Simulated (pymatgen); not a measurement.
# CrNi₂ seen with X-rays and with neutrons

CrNi₂ in the orthorhombic space group Immm, a = 2.449 Å, b = 3.532 Å and c = 7.352 Å (computed by DFT). Both patterns were computed from this one structure by kinematic theory, for Cu Kα radiation (1.5418 Å) and neutrons of 1 Å (nuclear scattering alone). The axis Q = 4π sin θ/λ doesn’t depend on the wavelength, so lines of the same planes stand at the same place.

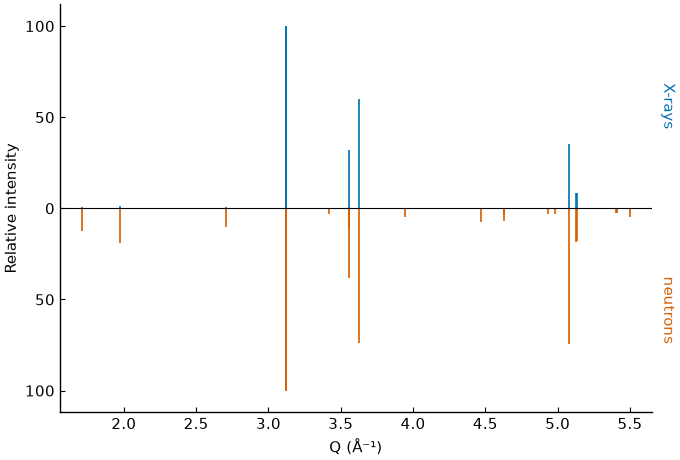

(013), at d = 2.014 Å, is the strongest line with both in the range shown. (123) goes from 35 % with X-rays to 74 % with neutrons. X-rays scatter from electrons, so Ni with 28 of them outweighs Cr with 24, and the atoms' scattering falls off towards high Q. Neutrons scatter from nuclei, without such a fall-off, and with scattering lengths that have nothing to do with the number of electrons: 10.3 fm for Ni and 3.6 fm for Cr. The X-ray pattern was computed with the atoms at rest, the neutron pattern with B factors of 0.3 to 0.4 Å². Both patterns are scaled to their strongest line in the range shown; lines under about 0.5 % are missing. The run says nothing on whether this crystal structure is the stable one.

Measured cost of the runs behind these results (pymatgen, CrNi2), all on 1 thread of Arm Neoverse V2, shared host:

| run | wall time |
| --- | --- |
| X-ray powder pattern | 1.2 s |
| neutron powder pattern | 1.2 s |
